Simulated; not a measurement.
Run report: TaO2, single-point calculation

- system: TaO2 (P4₂/mnm, 6 atoms in the cell)
- method: DFT LDA, scalar-relativistic, plane waves, PAW, PAW set soft_1, no spin polarisation

The structure derives from a Materials Project entry. Figures and captions count atoms from 1; the log counts them from 0 in places.

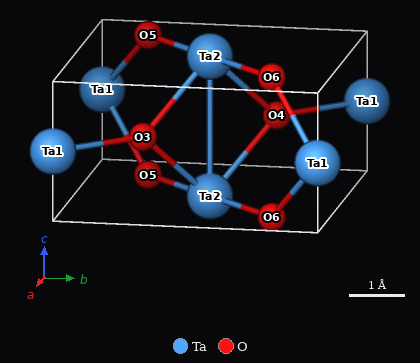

*The structure as given in the input (ball-and-stick view of the cell of the calculation, seen slightly off an axis; atoms are numbered from 1 in the order of the input).*

## Results in brief

| quantity | value |
| --- | --- |
| outcome | converged |
| space group (tolerance 0.01 Å) | P4₂/mnm (136) |
| electrons treated | 50 |
| free energy | −21593.3497 eV |
| Fermi energy | 14.429 eV |
| gap on the k-point mesh | none (metallic) |
| pressure | 19.68 GPa |
| largest force (length of the vector) | 1.155 eV/Å |
| hardware | 4 threads of Arm Neoverse N1, 98 GiB of memory available, shared host |
| wall time | 22 s (CPU time 84 s) |
| peak memory | 0.63 GiB |

## Remarks

The program warns: the PAW datasets were made with another functional. Spin–orbit coupling is left out, which matters for Ta.

## The input
```yaml
crystal:
  lattice:
    - [4.9516178488, 0.0, 0.0]
    - [0.0, 4.9516178488, 0.0]
    - [0.0, 0.0, 2.6406977988]
  atoms:
    - { symbol: Ta, position: [0.0, 0.0, 0.5] }
    - { symbol: Ta, position: [0.5, 0.5, 0.0] }
    - { symbol: O, position: [0.7128899085, 0.2871100915, 0.5] }
    - { symbol: O, position: [0.2871100915, 0.7128899085, 0.5] }
    - { symbol: O, position: [0.2128899085, 0.2128899085, 0.0] }
    - { symbol: O, position: [0.7871100915, 0.7871100915, 0.0] }
basis:
  ecutwfc: 520.0
kpoints:
  mp_grid: { grid: [10, 10, 16] }
hamiltonian:
  xc: lda
  pseudopotentials: { kind: paw, paw: { folder: soft_1 } }
scf:
  occupations: { method: gaussian, width: 0.15 }
output:
  forces: true
  stress: true
  eigenvalues: true
  write_density: true
  write_potential: true
  elf: true
  volumetric_format: npy
```

Run as:
```bash
dft run input.yaml --threads 4 --pin off --max-ram 8192MiB --backend cpu --events-out ev --progress --plain --runs-dir out
```

## Log
```
Warning: [file] the record states the generating functional pbe (its physics header spells it `PBE`), which answers neither for hamiltonian.xc's functional nor for the lda family's — results may be inconsistent (PPs are generated against a specific XC)
Warning: [file] the record states the generating functional pbe (its physics header spells it `PBE`), which answers neither for hamiltonian.xc's functional nor for the lda family's — results may be inconsistent (PPs are generated against a specific XC)
Engine: dft, aarch64-unknown-linux-gnu
Pseudopotentials: kind: paw
Pseudopotential: Ta, paw, valence charge 13, recommended cutoff 420 eV (normal), [file]
Pseudopotential: O, paw, valence charge 6, recommended cutoff 420 eV (normal), [file]
Functional definition: SPW92
  exchange = slater_x
  correlation = pw_c
Crystal: 6 atoms, lattice volume = 64.746 Å³
Basis set: ecut = 520 eV, 1741 PW (Γ)
Bands: 31, of which v1, the nominal top of the filled ones, is band 25 counted from 1 (24 counted from 0)
Symmetry: 16 space group operations
Space group: P42/mnm (ITA 136), of the structure as read, at distance tolerance 4.0e-5 Å
k-points: 189 of 1600
Non-local potential: Ta, projectors of the file, l = 0: 3, l = 1: 2, l = 2: 2, l = 3: 1
Non-local potential: O, projectors of the file, l = 0: 2, l = 1: 2, l = 2: 1
PAW form: soft (Blöchl's): semilocal exchange-correlation on the pseudo side does not see the compensation charge
PAW frozen core: Ta, regenerated for the run's functional, and the local potential with it (the file was generated under x = pbe(κ = 0.804, μ = 0.2195149727645171), c = pbe(β = 0.06672455060314922))
PAW frozen core: O, regenerated for the run's functional, and the local potential with it (the file was generated under x = pbe(κ = 0.804, μ = 0.2195149727645171), c = pbe(β = 0.06672455060314922))
PAW one-centre angular grid: Ta, 590 points (default); XC on 64 Gauss nodes
PAW one-centre angular grid: O, 110 points (default); XC on 64 Gauss nodes
Initial density: superposition of atomic densities (chi_scale 0.1, normalization cell, long waves kept (reshape's long-wave potential 0.00 eV rms))
Initial wavefunctions: pseudopotential atomic-orbital guess
Functional: x = slater, c = lda
SCF iter   1: F=—  HF=-21594.262713 eV  |F-HF|=—  |Δ(HF+E_count)|=         —  Δρ=6.40e-2  dr2=2.75e0  ethr=3.10e-3  ⟨swp⟩=5.1  Hψ=24870  notcnv=0  defer=6
preconditioner: auto → Kerker (q_TF=auto, 2.613 Å⁻¹)  [metal: Δε(μ)=0.009 eV  Ē_g=11.734 eV  σ=0.150 eV  W_gap=0.03  n_scr=14 (ndim 8)  ℏωp=26.9 eV  f_vac=0.000  D(μ)=1.80/eV (n_scr^D=8)]
SCF iter   2: F=—  HF=-21593.784956 eV  |F-HF|=—  |Δ(HF+E_count)|=   4.78e-1  Δρ=3.80e-2  dr2=1.17e0  ethr=3.10e-3  ⟨swp⟩=2.0  Hψ=8241  notcnv=0  defer=197
SCF iter   3: F=—  HF=-21593.365681 eV  |F-HF|=—  |Δ(HF+E_count)|=   4.19e-1  Δρ=9.38e-3  dr2=7.72e-2  ethr=2.35e-3  ⟨swp⟩=2.8  Hψ=10764  notcnv=0  defer=198
SCF iter   4: F=—  HF=-21593.356229 eV  |F-HF|=—  |Δ(HF+E_count)|=   9.45e-3  Δρ=7.13e-3  dr2=2.92e-2  ethr=1.54e-4  ⟨swp⟩=2.4  Hψ=10337  notcnv=0  defer=191
SCF iter   5: F=—  HF=-21593.349379 eV  |F-HF|=—  |Δ(HF+E_count)|=   6.85e-3  Δρ=1.47e-3  dr2=1.44e-3  ethr=5.85e-5  ⟨swp⟩=2.0  Hψ=8791  notcnv=0  defer=191
SCF iter   6: F=—  HF=-21593.349670 eV  |F-HF|=—  |Δ(HF+E_count)|=   2.90e-4  Δρ=3.52e-4  dr2=1.02e-4  ethr=2.89e-6  ⟨swp⟩=1.0  Hψ=5667  notcnv=0  defer=191
SCF iter   7: F=—  HF=-21593.349689 eV  |F-HF|=—  |Δ(HF+E_count)|=   1.90e-5  Δρ=6.17e-5  dr2=1.64e-6  ethr=2.03e-7  ⟨swp⟩=2.6  Hψ=8838  notcnv=0  defer=191
SCF iter   8: F=—  HF=-21593.349688 eV  |F-HF|=—  |Δ(HF+E_count)|=   5.69e-7  Δρ=1.12e-5  dr2=7.11e-8  ethr=2.00e-10  ⟨swp⟩=13.6  Hψ=46474  notcnv=0
SCF iter   9: F=-21593.349688 eV  HF=-21593.349688 eV  |F-HF|=1.60e-10  |Δ(HF+E_count)|=  9.46e-10  Δρ=1.53e-6  dr2=8.96e-10  ethr=1.42e-10  ⟨swp⟩=6.0  Hψ=37090  notcnv=0
SCF 1 converged in 9 iterations: F = -21593.349688 eV  dr2 = 8.96e-10
  greatest PAW one-centre occupation: 0.999 electrons in one spin orbital (limit 2), on the Ta atom at site 1 (counted from 0), in its partial waves of l = 0
```

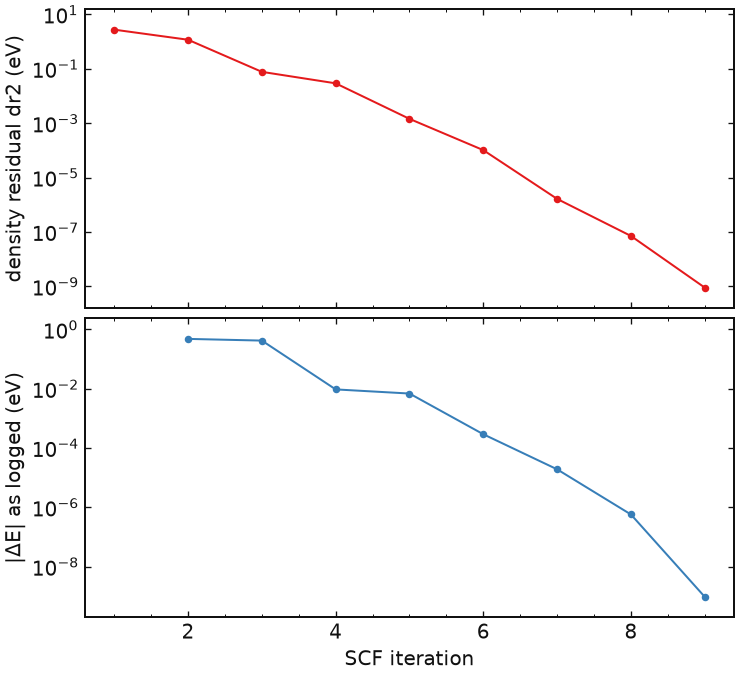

*Convergence of the self-consistent field: density residual dr2 and size of the energy change against the SCF iteration.*

The residual falls at every step.

```
SCF converged after 9 iterations
Free energy (F): -21593.349688 eV
Harris-Foulkes:  -21593.349688 eV  (|F-HF|=1.60e-10)
Internal energy: -21593.329374 eV  (E = F + TS)
E sigma→0 (E₀):  -21593.339531 eV
Entropy (-TS):   -0.020314 eV (-3.386 meV/atom)
Fermi energy:    14.428976 eV
--- Per-component energies (eV) ---
  E_band       = -291.389428
  E_kinetic    = 1468.538379
  E_local      = -2758.591755  (includes V_loc(G=0)·N_el)
  E_nonlocal   = 211.038511
  E_hartree    = 1008.391191
  E_xc         = -920.703742
  E_vxc        = -832.726103  (∫ρ·V_xc dr)
  E_paw        = -16725.988379  (= ΣΔE_a)
  E_vpaw       = -396.431450  (= ΣTr[D̂ρ^β])
  E_aug_tail   = 0.001037  (compensation charges beyond the density's cutoff)
  E_ewald      = -3876.920296
  E_core_change = 0.905680  (= ΣΔE_core)
  E_smearing   = -0.020314  (= −TS)
  E_closure    = 0.000000  (closes the sum)
  Σ components = -21593.349688   (vs F -21593.349688, Δ=0.00e0)
--- Forces (eV/Å), atoms counted from 1 ---
  atom   1  Ta     0.00000000    -0.00000000     0.00000000
  atom   2  Ta     0.00000000    -0.00000000    -0.00000000
  atom   3  O      0.81664870    -0.81664870     0.00000000
  atom   4  O     -0.81664870     0.81664870    -0.00000000
  atom   5  O      0.81664870     0.81664870     0.00000000
  atom   6  O     -0.81664870    -0.81664870    -0.00000000
  max |Σ_I F_I| component: 4.44e-16 eV/Å
--- Stress (GPa, compression-positive) ---
        8.796540       0.000000       0.000000
        0.000000       8.796540       0.000000
        0.000000       0.000000      41.437432
  P = ⅓ Tr σ = 19.6768 GPa (196.768 kbar)
--- Band table (eV; the first three rows and the last of 189) ---
  k-point 0: bands = ["-54.6606", "-54.6541", "-21.6021", "-21.6021", "-21.3454", "-21.3454", "-20.5096", "-20.4759", "-6.8423", "-5.8715", "-4.4620", "-4.4620", "4.7217", "5.1906", "5.6636", "8.6758", "8.6758", "8.6958", "8.6958", "10.4100", "10.4100", "10.6112", "11.0716", "11.1843", "12.2455", "12.4805", "15.2298", "17.2985", "17.2985", "18.3019", "19.4425"]
  k-point 1: bands = ["-54.6551", "-54.6488", "-21.5901", "-21.5901", "-21.3348", "-21.3348", "-20.5891", "-20.5570", "-6.7705", "-5.8160", "-4.4942", "-4.4942", "4.8532", "5.2954", "5.7251", "8.1229", "8.1229", "9.1753", "9.1753", "10.3049", "10.3808", "10.3808", "10.9005", "11.0797", "12.5122", "12.7073", "15.2055", "17.0770", "17.0770", "18.4921", "19.3793"]
  k-point 2: bands = ["-54.6396", "-54.6336", "-21.5563", "-21.5563", "-21.3040", "-21.3040", "-20.8104", "-20.7826", "-6.5674", "-5.6612", "-4.5883", "-4.5883", "5.2219", "5.5849", "5.9082", "7.5748", "7.5748", "9.5268", "9.5268", "9.6268", "10.2437", "10.2575", "10.2575", "11.0918", "13.1318", "13.2813", "15.1416", "16.6129", "16.6129", "18.9874", "19.1905"]
  k-point 188: bands = ["-54.5142", "-54.5142", "-22.3455", "-22.3455", "-21.3153", "-21.3153", "-21.0165", "-21.0165", "-5.4792", "-5.4792", "-4.6538", "-4.6538", "6.2554", "6.2554", "6.4266", "6.4266", "7.4387", "7.4387", "7.8022", "7.8022", "9.8274", "9.8274", "10.4966", "10.4966", "14.9549", "14.9549", "15.7738", "15.7738", "20.5588", "20.5588", "21.7992"]
```

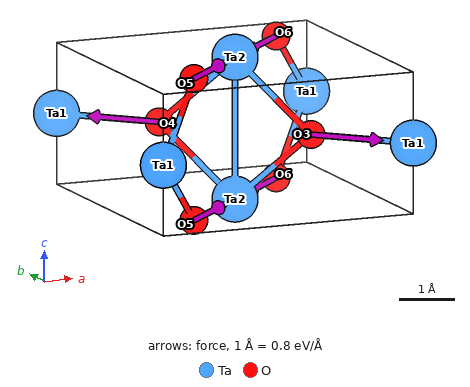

*Forces on the atoms as pink arrows (ball-and-stick view of the cell of the calculation, seen slightly off an axis; atoms are numbered from 1 in the order of the input).*

The largest act on all 4 O atoms (1.15 eV/Å). The geometry is not a stationary point of this energy.

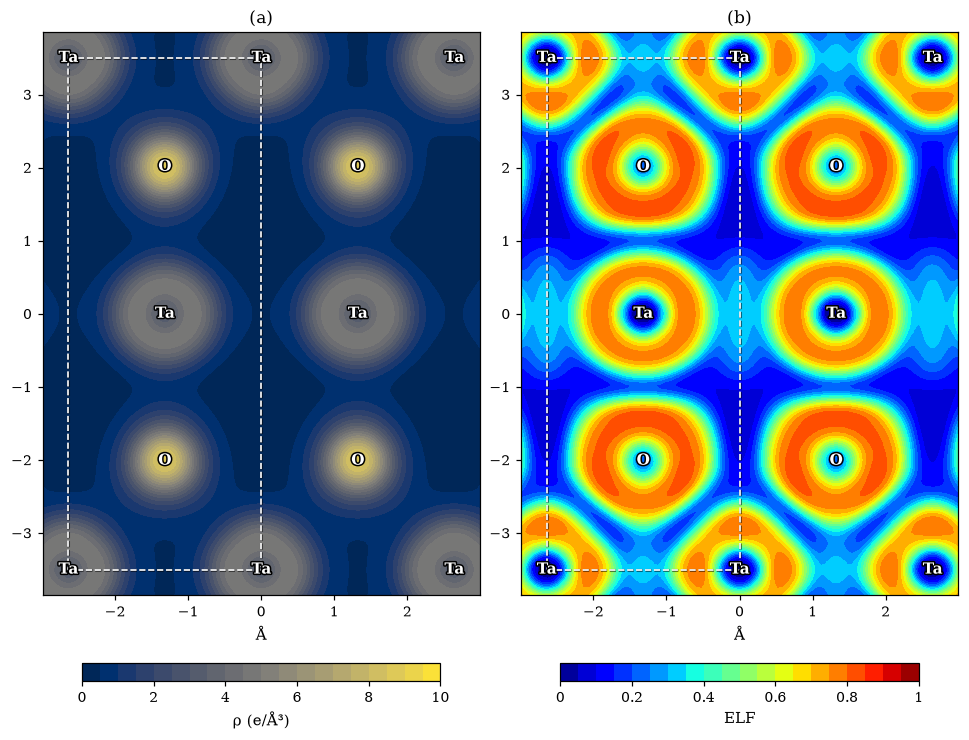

*(a) valence electron density; (b) ELF on the (11̄0) plane of the conventional cell.*

The section cuts through Ta and O sites. Ta–O (1.99 Å): ρ is about 0.85 e/Å³ halfway; the ELF peaks at about 0.80 in the valence shell of O, 0.6 Å from its nucleus, and drops to about 0.20 between the two atoms; a polar contact without a shared pair, in a metal. Ta–Ta (2.64 Å): ρ at the midpoint is about 0.46 e/Å³; the ELF is about 0.35 at the midpoint (no shared electron pair). Away from the nuclei the density in this plane falls to 0.11 e/Å³ at its lowest. The strong features right at Ta lie inside the PAW spheres (semicore, d or f shells) and say nothing about bonding. Core electrons are frozen (PAW), so the fields are smoothed inside the atomic spheres.

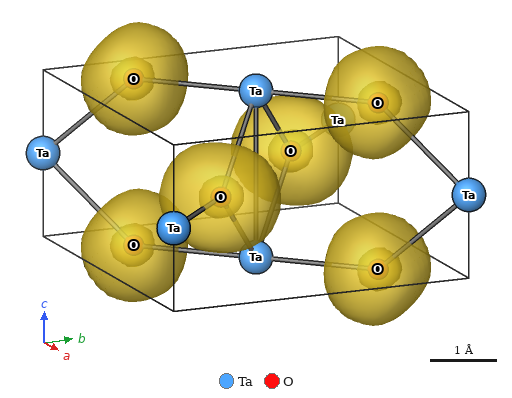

*Isosurface of the ELF at 0.65 (yellow), seen slightly off an axis. Only the valence region is drawn (cores and ρ < 0.01 e/Å³ removed). Sticks mark near contacts. The outline is the cell set on symmetry axes.*

Profiles from the grid: Ta–O (1.99 Å): the ELF peaks at about 0.80 in the valence shell of O, 0.6 Å from its nucleus, and drops to about 0.20 between the two atoms (a polar contact without a shared pair, in a metal). Ta–Ta (2.64 Å): the ELF is about 0.35 at the midpoint (no localised pair between them).
